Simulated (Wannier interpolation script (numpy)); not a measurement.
# Spin Hall conductivity of BaZn by two programs

BaZn, cubic, space group Pm3̄m (No. 221), with a = 4.079 Å. The same cell went through two programs with PBEsol and spin–orbit coupling: the unnamed code with PAW potentials and a cutoff of 420 eV, Quantum ESPRESSO with norm-conserving potentials and 1156 eV (self-consistent meshes 5 × 5 × 5 and 4 × 4 × 4). Both sets of Wannier functions (4 × 4 × 4 k-points) were summed by one script, so the plot compares the states and their Wannier functions, not the sum. Here σ^z_xy means spin along z carried along x by a field along y, in units of (ħ/e) S/cm; papers that use ħ/2e print twice the number.

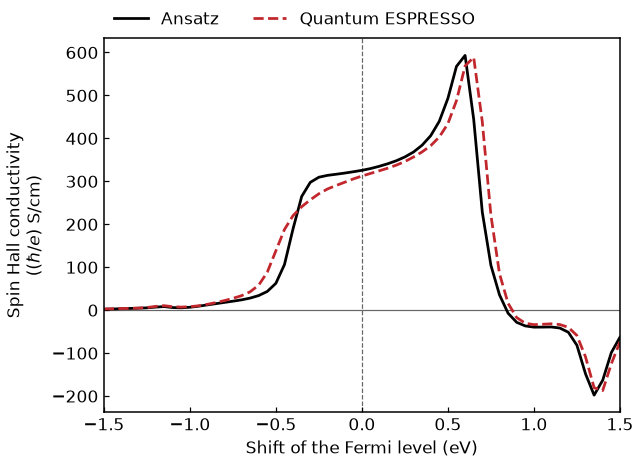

At the Fermi level the spin Hall conductivity σ^z_xy is 326 with the unnamed code and 312 (ħ/e) S/cm with Quantum ESPRESSO. Over the range shown the curves lie at most 210 (ħ/e) S/cm apart, at +0.70 eV, or 35 % of the largest value. What impurities add to the effect isn't part of this sum. The structure is taken as given: this run doesn't tell whether it is the form that the compound takes at room conditions.

Values given without a source come from calculations.

Measured cost of this study's runs, whether or not they are used above (PBEsol, spin-orbit, BaZn, 2 atoms, k-mesh 4×4×4), on shared hosts:

| program | run | cutoff | hardware | wall time |
| --- | --- | --- | --- | --- |
| Wannier interpolation script | sums over meshes up to 76×76×76 | 420 eV | 2 threads of Arm Neoverse V2 | 47 s |
| Quantum ESPRESSO's pw.x | SCF | 1156.5 eV | 2 MPI ranks of Arm Neoverse V2 | 48 s |
| Quantum ESPRESSO's pw.x | states at fixed density | 1156.5 eV | 2 MPI ranks of Arm Neoverse V2 | 6.5 min |
| Wannier interpolation script | sums over meshes up to 76×76×76 | 1156.5 eV | 2 threads of Arm Neoverse V2 | 43 s |

Each time is that of one step. Some steps read the files of earlier runs, which need not all be listed here.
